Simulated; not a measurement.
**Collinear magnetic orders of hypothetical GdMnC2**

Does hypothetical GdMnC2 prefer parallel or opposed moments?

Method: PBE with U = 6 eV on Gd f; plane-wave spin-polarised DFT, collinear, default PAW files, relaxation of atoms and cell.

### 1. The structure

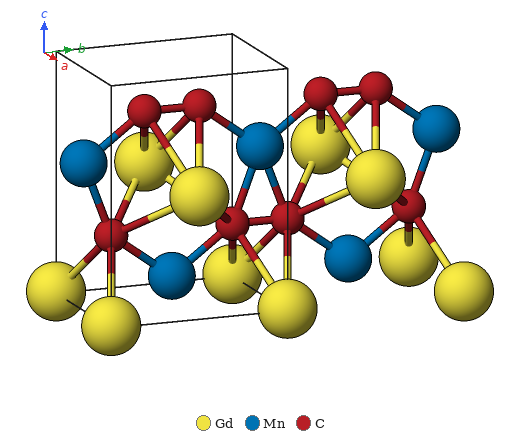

The starting structure, seen slightly off an axis (gadolinium yellow, manganese blue, carbon red). 1×2×1 cells are drawn. This picture shows the conventional cell, with its axes. Some periodic images of atoms are drawn too.

### 2. Coarse relaxation

Cell and atoms are relaxed together, until forces and stress fall under their thresholds.

input.yaml

```yaml
crystal:
  lattice:
    - [3.64184, 0.0, 0.0]
    - [0.0, 2.30106, 3.032863]
    - [0.0, -2.30106, 3.032863]
  atoms:
    - { symbol: Gd, position: [0.0, 0.00820308, 0.00820308], spin: 7.0 }
    - { symbol: Mn, position: [0.5, 0.60823139, 0.60823139], spin: 3.5 }
    - { symbol: C, position: [0.5, 0.45506815, 0.14349738] }
    - { symbol: C, position: [0.5, 0.14349738, 0.45506815] }
magnetization:
  spin_polarized: true
kpoints:
  mp_grid: { grid: [8, 8, 8] }
hamiltonian:
  xc: pbe
  hubbard:
    sites: [{ species: Gd, l: f, u_eff: 6.0 }]
    projectors: ortho-atomic
scf:
  occupations: { method: fermi_dirac, width: 0.1 }
  lower_state_search: "off"
relax:
  adjacent_minimum: "off"
  f_tol: 0.05
  max_steps: 40
  cell: { stress_tol: 0.5 }
```

The run is started by

```
> dft run input.yaml --threads 2 --pin off --max-ram 5120MiB --backend cpu --events-out ev --progress --plain --runs-dir out
```

Numbers of over 12 decimals in the logs are rounded to 6 here.

Output:

```text
Engine: dft, aarch64-unknown-linux-gnu
Pseudopotentials: kind: paw
Pseudopotential: Gd, paw, valence charge 18, recommended cutoff 420 eV (normal), Gd.paw
Pseudopotential: Mn, paw, valence charge 15, recommended cutoff 420 eV (normal), Mn.paw
Pseudopotential: C, paw, valence charge 4, recommended cutoff 420 eV (normal), C.paw
Functional definition: PBE
  parameter kappa = 0.804
  parameter beta = 0.066725
  exchange = pbe_x(kappa = kappa, mu = beta*pi^2/3)
  correlation = pbe_c(beta = beta)
Crystal: 4 atoms, lattice volume = 50.831 Å³
Basis set: ecut = 420 eV, 985 PW (Γ), exchange–correlation on 50×54×54 points (8 copies of the dense FFT grid, shifted against one another)
Bands: 31, of which v1, the nominal top of the filled ones, is band 21 counted from 1 (20 counted from 0)
Symmetry: 4 space group operations
Space group: Amm2 (ITA 38), of the structure as read, at distance tolerance 3.7e-5 Å
Magnetic group: BNS 38.187 (UNI 285), of the structure as read, at distance tolerance 3.7e-5 Å
k-points: 105 of 512 (time reversal used)
Non-local potential: Gd, projectors of the file, l = 0: 3, l = 1: 2, l = 2: 2, l = 3: 3
Non-local potential: Mn, projectors of the file, l = 0: 3, l = 1: 2, l = 2: 3, l = 3: 1
Non-local potential: C, projectors of the file, l = 0: 2, l = 1: 2, l = 2: 1
PAW form: soft (Blöchl's): semilocal exchange-correlation on the pseudo side does not see the compensation charge
PAW one-centre angular grid: Gd, 590 points (default); XC on 64 Gauss nodes
PAW one-centre angular grid: Mn, 590 points (default); XC on 64 Gauss nodes
PAW one-centre angular grid: C, 110 points (default); XC on 64 Gauss nodes
Initial density: superposition of atomic densities (chi_scale 0.1, normalization cell, long waves kept (reshape's long-wave potential 0.00 eV rms))
Starting moments: Σ|m| = 10.5 μB on 2 of 4 sites
Initial wavefunctions: pseudopotential atomic-orbital guess
Functional: x = pbe(κ = 0.804, μ = 0.219515), c = pbe(β = 0.066725)
SCF iter   1: F=—  HF=-13730.485199 eV  |F-HF|=—  |Δ(HF+E_count)|=         —  Δρ=2.42e-1 (↑2.00e-1 ↓2.42e-1)  dr2=2.84e0  dr2_m=2.24e1  M=9.719 μB ∫|m|=10.107 μB  β_m=0.30  ethr=3.10e-3  ⟨swp⟩=5.4  Hψ=22993  notcnv=0
preconditioner: auto → Kerker (q_TF=auto, 2.632 Å⁻¹)  [metal: Δε(μ)=0.004 eV  Ē_g=11.948 eV  σ=0.100 eV  W_gap=0.01  n_scr=16 (ndim 8)  ℏωp=29.0 eV  f_vac=0.000  D(μ)=1.83/eV (n_scr^D=16)]
spin=Collinear: Kerker preconditioning applied to the charge; magnetization (m = ρ↑ − ρ↓) channel mixes plain (no charge-response kernel on spin).
SCF iter   2: F=—  HF=-13731.846811 eV  |F-HF|=—  |Δ(HF+E_count)|=    1.36e0  Δρ=1.73e-1 (↑1.49e-1 ↓1.73e-1)  dr2=1.30e0  dr2_m=1.19e1  M=9.564 μB ∫|m|=9.959 μB  β_m=0.30  ethr=3.10e-3  ⟨swp⟩=2.5  Hψ=12025  notcnv=0  defer=297
SCF iter   3: F=—  HF=-13732.580743 eV  |F-HF|=—  |Δ(HF+E_count)|=   7.34e-1  Δρ=1.19e-1 (↑1.16e-1 ↓1.19e-1)  dr2=1.88e-1  dr2_m=6.38e0  M=9.459 μB ∫|m|=9.869 μB  β_m=0.30  ethr=3.10e-3  ⟨swp⟩=2.2  Hψ=11301  notcnv=0  defer=300
SCF iter   4: F=—  HF=-13733.032790 eV  |F-HF|=—  |Δ(HF+E_count)|=   4.52e-1  Δρ=8.55e-2 (↑8.40e-2 ↓8.55e-2)  dr2=8.86e-2  dr2_m=3.34e0  M=9.361 μB ∫|m|=9.776 μB  β_m=0.30  ethr=4.59e-4  ⟨swp⟩=2.5  Hψ=12045  notcnv=0  defer=301
SCF iter   5: F=—  HF=-13733.274062 eV  |F-HF|=—  |Δ(HF+E_count)|=   2.41e-1  Δρ=6.12e-2 (↑6.12e-2 ↓6.07e-2)  dr2=2.24e-2  dr2_m=1.73e0  M=9.301 μB ∫|m|=9.728 μB  β_m=0.30  ethr=2.16e-4  ⟨swp⟩=2.5  Hψ=10991  notcnv=0  defer=301
SCF iter   6: F=—  HF=-13733.409474 eV  |F-HF|=—  |Δ(HF+E_count)|=   1.35e-1  Δρ=4.42e-2 (↑4.42e-2 ↓4.31e-2)  dr2=3.74e-3  dr2_m=8.87e-1  M=9.259 μB ∫|m|=9.692 μB  β_m=0.30  ethr=5.45e-5  ⟨swp⟩=2.4  Hψ=12303  notcnv=0  defer=301
[...]
SCF iter  15: F=-13733.570056 eV  HF=-13733.570056 eV  |F-HF|=3.06e-8  |Δ(HF+E_count)|=   3.68e-7  Δρ=1.18e-5 (↑7.12e-6 ↓1.18e-5)  dr2=9.87e-8  dr2_m=2.15e-8  M=8.997 μB ∫|m|=9.388 μB  ethr=2.44e-10  ⟨swp⟩=3.9  Hψ=26621  notcnv=0
SCF 1 converged in 15 iterations: F = -13733.570056 eV  dr2 = 9.87e-8
[...]
relax step   1: F+E_penalty+E_count = -13733.57005625 eV  Δ(F+E_penalty+E_count) = +0.000e0 eV  max|allowed force component| = 3.295e-1 eV/Å  Δτ_max = 0.0000 Å  P = +2.134 GPa  Ω = 50.831 Å³  (15 SCF iters, dr2 threshold 1.00e-7 eV, accepted)
[...]
relax step   2: F+E_penalty+E_count = -13733.56360343 eV  Δ(F+E_penalty+E_count) = +6.453e-3 eV  max|allowed force component| = 2.889e-1 eV/Å  Δτ_max = 0.0307 Å  P = -2.863 GPa  Ω = 53.215 Å³  energy of the carried Pulay correction = -3.220e-3 eV  (10 SCF iters, dr2 threshold 4.00e-7 eV, rejected (line search))
[...]
relax step   4: F+E_penalty+E_count = -13733.58577830 eV  Δ(F+E_penalty+E_count) = -5.666e-4 eV  max|allowed force component| = 1.878e-1 eV/Å  Δτ_max = 0.0071 Å  P = -0.513 GPa  Ω = 52.038 Å³  energy of the carried Pulay correction = -1.649e-3 eV  (7 SCF iters, dr2 threshold 4.00e-7 eV, accepted)
[...]
relax step   6: F+E_penalty+E_count = -13733.58858335 eV  Δ(F+E_penalty+E_count) = -1.794e-3 eV  max|allowed force component| = 4.000e-2 eV/Å  Δτ_max = 0.0000 Å  P = -0.036 GPa  Ω = 51.943 Å³  stress off target by 4.82e-2 GPa  SCF on the basis re-selected at this cell (its energy is not comparable with the rows above)  (6 SCF iters)
basis re-selected at this cell: Δ(F+E_penalty+E_count) = -1.794e-3 eV, ΔP = +0.050 GPa vs the last step (what re-selecting the basis moved, of the pressure what is left beyond the Pulay correction that the steps carried, after the strain that the cell walked since its last selection, with what the two solves' SCF thresholds leave and, on support functions, any second-order correction that the steps lacked; it is no m [...]
SCF converged after 6 iterations
Magnetization: 9.0209 μB (25.0104 up, 15.9896 down)
Absolute magnetization: 9.4395 μB (∫|ρ↑−ρ↓|, with the PAW one-centre terms)
Spin contamination: 0.1198 ħ² per cell (⟨S²⟩ above its minimum at these occupations)
Per-site moments (μB) at R_I (Å): [(6.942855, 1.089827), (1.808254, 0.807518), (-0.040336, 0.586792), (-0.040336, 0.586792)]
Free energy (F): -13733.588583 eV
Harris-Foulkes:  -13733.588583 eV  (|F-HF|=1.08e-9)
Internal energy: -13733.532816 eV  (E = F + TS)
E sigma→0 (E₀):  -13733.560700 eV
Entropy (-TS):   -0.055767 eV (-13.942 meV/atom)
Fermi energy:    14.806584 eV
--- Per-component energies (eV) ---
  E_band       = -194.016805
  E_kinetic    = 890.396234
  E_local      = -4061.845854  (includes V_loc(G=0)·N_el)
  E_nonlocal   = 577.295502
  E_hartree    = 1676.105174
  E_xc         = -446.481238
  E_vxc        = -522.072967  (∫ρ·V_xc dr)
  E_hubbard    = 0.147279  (on-site DFT+U / exact-exchange correction)
  E_vhub       = -20.806233  (the Hubbard potential's part of the band-sum identity)
  E_paw        = -7943.187004  (= ΣΔE_a)
  E_vpaw       = -409.195644  (= ΣTr[D̂ρ^β])
  E_aug_tail   = 0.000004  (compensation charges beyond the density's cutoff)
  E_ewald      = -4425.962913
  E_smearing   = -0.055767  (= −TS)
  E_closure    = 0.000000  (closes the sum)
  Σ components = -13733.588583   (vs F -13733.588583, Δ=0.00e0)
--- Forces (eV/Å), atoms counted from 1 ---
  atom   1  Gd     0.00000000     0.00000000     0.02431550
  atom   2  Mn     0.00000000     0.00000000    -0.00057446
  atom   3  C      0.00000000    -0.03999742    -0.01187115
  atom   4  C     -0.00000000     0.03999742    -0.01187115
  max |Σ_I F_I| component: 1.27e-6 eV/Å
--- Stress (GPa, compression-positive) ---
       -0.048245      -0.000000       0.000000
       -0.000000      -0.027673      -0.000000
        0.000000      -0.000000      -0.032295
  P = ⅓ Tr σ = -0.0361 GPa (-0.361 kbar)
Occupation matrices written to <dir>
--- Relaxed structure (5 steps of the walk, 4 accepted, 1 SCFs on fresh bases) ---
  F+E_penalty+E_count = -13733.58858335 eV   max|allowed force component| = 4.000e-2 eV/Å   (the final SCF, on the basis selected at the relaxed cell)
  cell:  # Å, volume = 51.9430 Å³
    - [3.719075, 0.0, 0.0]
    - [0.0, 2.308685, 3.024806]
    - [0.0, -2.308685, 3.024806]
  atoms:
    - { symbol: Gd, position: [0.0, 0.010196, 0.010196] }
    - { symbol: Mn, position: [0.5, 0.610233, 0.610233] }
    - { symbol: C, position: [0.5, 0.451326, 0.143245] }
    - { symbol: C, position: [0.5, 0.143245, 0.451326] }
```

Elapsed: 2.6 min, on 2 threads of Arm Neoverse V1, shared host; peak memory 0.71 GiB; 4.9 min of CPU time.

The steps of the relaxation:

| step | energy less that of the first step (eV) | largest force component (eV/Å) | pressure (GPa) | volume (Å³) |
| --- | --- | --- | --- | --- |
| 1 | 0.0000 | 0.3295 | 2.13 | 50.83 |
| 2 | 0.0065 | 0.2889 | -2.86 | 53.21 |
| 3 | -0.0152 | 0.1530 | -0.36 | 52.00 |
| 4 | -0.0157 | 0.1878 | -0.51 | 52.04 |
| 5 | -0.0167 | 0.0400 | -0.09 | 51.94 |
| 6* | -0.0185 | 0.0400 | -0.04 | 51.94 |

Relaxation steps marked * repeat the geometry before them on a plane-wave basis chosen anew for their cell, so energy and pressure can jump there. Relaxation step 2 was tried and not accepted.

Forces are held to the 4 operations that the run works with; a distortion that breaks them can't arise in this run.

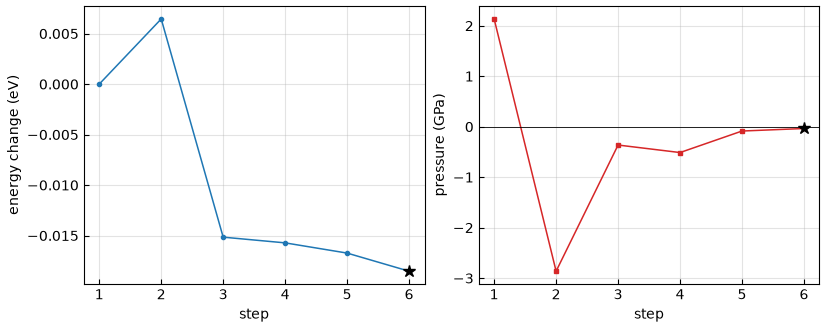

Energy and pressure along the relaxation. Stars mark steps on a basis chosen anew.

| conventional cell, symmetrised | before | after | change |
| --- | --- | --- | --- |
| a (Å) | 3.642 | 3.719 | +2.1 % |
| b (Å) | 4.602 | 4.617 | +0.3 % |
| c (Å) | 6.066 | 6.050 | -0.3 % |
| volume (Å³/atom) | 12.71 | 12.99 | +2.2 % |

The atoms that moved most (Å, as changes of fractional coordinates times the final cell):

| atom | dx | dy | dz | length |
| --- | --- | --- | --- | --- |
| C4 | 0.000 | 0.008 | -0.012 | 0.015 |
| C3 | 0.000 | -0.008 | -0.012 | 0.015 |
| Mn2 | 0.000 | 0.000 | 0.012 | 0.012 |
| Gd1 | 0.000 | 0.000 | 0.012 | 0.012 |

The relaxed structure:

```xyz
4
Lattice="3.7191 0.0000 0.0000 0.0000 2.3087 3.0248 0.0000 -2.3087 3.0248" Properties=species:S:1:pos:R:3 pbc="T T T"
Gd    0.0000    0.0000    0.0617
Mn    1.8595    0.0000    3.6917
C     1.8595    0.7113    1.7985
C     1.8595   -0.7113    1.7985
```

The relaxation ends with a largest force component of 0.040 eV/Å and a pressure of -0.04 GPa.

### 3. Relaxing the structure

This relaxation starts from the cell in which the run before ended, with a plane-wave basis chosen for that cell.

input.yaml, the sections that differ from step 2:

```yaml
crystal:
  lattice:
    - [3.71907526, 0.0, 0.0]
    - [0.0, 2.30868473, 3.02480601]
    - [0.0, -2.30868473, 3.02480601]
  atoms:
    - { symbol: Gd, position: [0.0, 0.01019565, 0.01019565], spin: 7.0 }
    - { symbol: Mn, position: [0.5, 0.61023273, 0.61023273], spin: 3.5 }
    - { symbol: C, position: [0.5, 0.45132643, 0.14324519] }
    - { symbol: C, position: [0.5, 0.14324519, 0.45132643] }
kpoints:
  mp_grid: { grid: [10, 10, 10] }
relax:
  adjacent_minimum: "off"
  f_tol: 0.01
  max_steps: 60
  cell: {}
# magnetization, hamiltonian, scf: as in step 2
```

Output:

```text
[...]
Crystal: 4 atoms, lattice volume = 51.943 Å³
Basis set: ecut = 420 eV, 1013 PW (Γ), exchange–correlation on 50×54×54 points (8 copies of the dense FFT grid, shifted against one another)
Bands: 31, of which v1, the nominal top of the filled ones, is band 21 counted from 1 (20 counted from 0)
Symmetry: 4 space group operations
[...]
k-points: 186 of 1000 (time reversal used)
[...]
Starting moments: Σ|m| = 10.5 μB on 2 of 4 sites
[...]
SCF iter   1: F=—  HF=-13730.526103 eV  |F-HF|=—  |Δ(HF+E_count)|=         —  Δρ=2.40e-1 (↑1.98e-1 ↓2.40e-1)  dr2=2.91e0  dr2_m=2.24e1  M=9.753 μB ∫|m|=10.149 μB  β_m=0.30  ethr=3.10e-3  ⟨swp⟩=5.4  Hψ=40468  notcnv=0
[...]
SCF iter  15: F=-13733.588380 eV  HF=-13733.588380 eV  |F-HF|=2.87e-9  |Δ(HF+E_count)|=   4.11e-7  Δρ=1.12e-5 (↑5.56e-6 ↓1.12e-5)  dr2=7.14e-8  dr2_m=2.18e-8  M=9.012 μB ∫|m|=9.432 μB  ethr=2.44e-10  ⟨swp⟩=3.9  Hψ=46250  notcnv=0
SCF 1 converged in 15 iterations: F = -13733.588380 eV  dr2 = 7.14e-8
[...]
relax step   1: F+E_penalty+E_count = -13733.58838022 eV  Δ(F+E_penalty+E_count) = +0.000e0 eV  max|allowed force component| = 3.737e-2 eV/Å  Δτ_max = 0.0000 Å  P = -0.066 GPa  Ω = 51.943 Å³  (15 SCF iters, dr2 threshold 1.00e-7 eV, accepted)
[...]
relax step   2: F+E_penalty+E_count = -13733.58844774 eV  Δ(F+E_penalty+E_count) = -6.751e-5 eV  max|allowed force component| = 1.992e-2 eV/Å  Δτ_max = 0.0056 Å  P = +0.000 GPa  Ω = 51.935 Å³  energy of the carried Pulay correction = +1.132e-5 eV  (7 SCF iters, dr2 threshold 8.73e-8 eV, accepted)
[...]
relax step   4: F+E_penalty+E_count = -13733.58847437 eV  Δ(F+E_penalty+E_count) = +1.332e-5 eV  max|allowed force component| = 9.529e-3 eV/Å  Δτ_max = 0.0000 Å  P = -0.006 GPa  Ω = 51.935 Å³  stress off target by 5.92e-2 GPa  SCF on the basis re-selected at this cell (its energy is not comparable with the rows above)  (7 SCF iters)
[...]
relax step   6: F+E_penalty+E_count = -13733.58847947 eV  Δ(F+E_penalty+E_count) = -8.980e-6 eV  max|allowed force component| = 3.282e-3 eV/Å  Δτ_max = 0.0000 Å  P = -0.003 GPa  Ω = 51.939 Å³  stress off target by 8.72e-3 GPa  SCF on the basis re-selected at this cell (its energy is not comparable with the rows above)  (6 SCF iters)
[...]
SCF converged after 6 iterations
Magnetization: 9.0121 μB (25.0060 up, 15.9940 down)
Absolute magnetization: 9.4335 μB (∫|ρ↑−ρ↓|, with the PAW one-centre terms)
[...]
Per-site moments (μB) at R_I (Å): [(6.941525, 1.088260), (1.804208, 0.807616), (-0.040462, 0.586433), (-0.040462, 0.586433)]
Free energy (F): -13733.588479 eV
[...]
Internal energy: -13733.533069 eV  (E = F + TS)
E sigma→0 (E₀):  -13733.560774 eV
Entropy (-TS):   -0.055411 eV (-13.853 meV/atom)
Fermi energy:    14.808815 eV
[...]
--- Forces (eV/Å), atoms counted from 1 ---
  atom   1  Gd    -0.00000000     0.00000000     0.00003293
  atom   2  Mn     0.00000000     0.00000000     0.00018470
  atom   3  C     -0.00000000    -0.00328236    -0.00010776
  atom   4  C     -0.00000000     0.00328236    -0.00010776
  max |Σ_I F_I| component: 2.10e-6 eV/Å
--- Stress (GPa, compression-positive) ---
       -0.008630      -0.000000       0.000000
       -0.000000      -0.008535       0.000000
        0.000000       0.000000       0.008723
  P = ⅓ Tr σ = -0.0028 GPa (-0.028 kbar)
Occupation matrices written to <dir>
--- Relaxed structure (4 steps of the walk, 4 accepted, 2 SCFs on fresh bases) ---
[...]
cell:  # Å, volume = 51.9387 Å³
    - [3.719263, 0, -3.5146260654765636e-19]
    - [-2.85852296674311e-19, 2.309804, 3.022937]
    - [-2.8585229667431455e-19, -2.309804, 3.022937]
  atoms:
    - { symbol: Gd, position: [1.4349961273538413e-19, 0.010725, 0.010725] }
    - { symbol: Mn, position: [0.5, 0.610176, 0.610176] }
    - { symbol: C, position: [0.5, 0.450921, 0.143177] }
    - { symbol: C, position: [0.5, 0.143177, 0.450921] }
```

Run time: 4 min. Hardware: 2 threads; peak memory 0.98 GiB; 7.7 min of CPU time.

Little changed from the start: no atom moved by 0.005 Å and no cell edge by 0.1 %.

### 4. Start 1: ferro ++

A self-consistent run from these starting moments shows which magnetic state they lead to.

All moments start parallel, the simplest order.

input.yaml, the sections that differ from step 3:

```yaml
crystal:
  lattice:
    - [3.71926279, 0.0, 0.0]
    - [0.0, 2.30980374, 3.022937]
    - [0.0, -2.30980374, 3.022937]
  atoms:
    - { symbol: Gd, position: [0.0, 0.01072538, 0.01072538], spin: 7.0 }
    - { symbol: Mn, position: [0.5, 0.61017603, 0.61017603], spin: 3.5 }
    - { symbol: C, position: [0.5, 0.45092114, 0.14317744] }
    - { symbol: C, position: [0.5, 0.14317744, 0.45092114] }
checkpoint:
  write: ground.run
  compress: false
  write_wavefunctions: false
  write_every: 100000
# magnetization, kpoints, hamiltonian, scf: as in step 3
# relax: removed
```

Output:

```text
[...]
Crystal: 4 atoms, lattice volume = 51.939 Å³
Basis set: ecut = 420 eV, 1013 PW (Γ)
Bands: 31, of which v1, the nominal top of the filled ones, is band 21 counted from 1 (20 counted from 0)
Symmetry: 4 space group operations
[...]
k-points: 186 of 1000 (time reversal used)
[...]
Starting moments: Σ|m| = 10.5 μB on 2 of 4 sites
[...]
SCF iter   1: F=—  HF=-13730.527757 eV  |F-HF|=—  |Δ(HF+E_count)|=         —  Δρ=2.40e-1 (↑1.98e-1 ↓2.40e-1)  dr2=2.92e0  dr2_m=2.24e1  M=9.754 μB ∫|m|=10.151 μB  β_m=0.30  ethr=3.10e-3  ⟨swp⟩=5.4  Hψ=40395  notcnv=0
[...]
SCF iter  18: F=-13733.588478 eV  HF=-13733.588478 eV  |F-HF|=5.07e-10  |Δ(HF+E_count)|=   6.42e-7  Δρ=1.35e-6 (↑7.91e-7 ↓1.35e-6)  dr2=1.74e-9  dr2_m=1.25e-10  M=9.012 μB ∫|m|=9.433 μB  ethr=1.67e-10  ⟨swp⟩=1.2  Hψ=33106  notcnv=0
SCF 1 converged in 18 iterations: F = -13733.588478 eV  dr2 = 1.74e-9
[...]
SCF converged after 18 iterations
an eigenvalue changed by more than its tolerance at an iteration that met the thresholds in force, so the SCF went on 2 times, its first undamped step at iteration 16: the last check found none over its tolerance
Magnetization: 9.0121 μB (25.0060 up, 15.9940 down)
Absolute magnetization: 9.4335 μB (∫|ρ↑−ρ↓|, with the PAW one-centre terms)
[...]
Per-site moments (μB) at R_I (Å): [(6.941522, 1.088260), (1.804230, 0.807616), (-0.040461, 0.586433), (-0.040461, 0.586433)]
Free energy (F): -13733.588478 eV
[...]
Internal energy: -13733.533069 eV  (E = F + TS)
E sigma→0 (E₀):  -13733.560774 eV
Entropy (-TS):   -0.055409 eV (-13.852 meV/atom)
Fermi energy:    14.808812 eV
[...]
Occupation matrices written to <dir>
```

The job ended after 83 s (2 threads; peak memory 0.84 GiB).

Site moment by atom:

| atom | site moment (μB) |
| --- | --- |
| Gd1 | 6.94 |
| Mn2 | 1.80 |
| C3 | -0.04 |
| C4 | -0.04 |

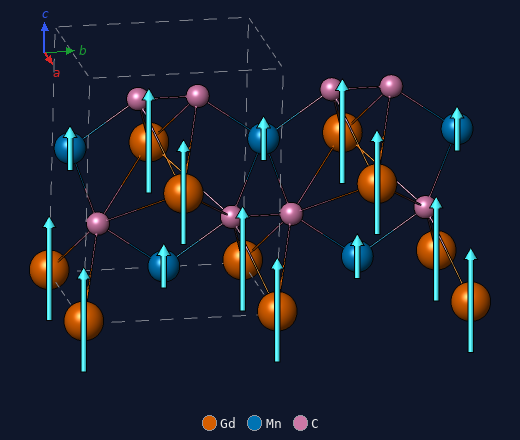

Site moment as arrows, the longest 6.94 μB. Up and down stand for the sign. Arrows give size and sign along the axis of quantisation, drawn up and down the page. Each arrow also spans its atom, so small moments look longer than they are. 1×2×1 conventional cells are drawn. Some periodic images of atoms are drawn too.

The run ends ferromagnetic, with moments up to 6.94 μB.

(Continued in part 2 of 2.)

[Logs and program files are shortened in this print: banners, set-up blocks, solver, clock and traceback lines can be left out without a mark of their own.]

[Logs are printed without paths, hosts, clocks, repeated set-up lines and the standing remarks that a program may print on its own settings, such as how far it seeks lower states.]

[Hosts, paths, dates, database ids (printed as entryN), source tags and the programs' standing remarks are cut or masked in the printed files.]

[Where a cell is said to come from a database of computed structures, the database is the Materials Project.]
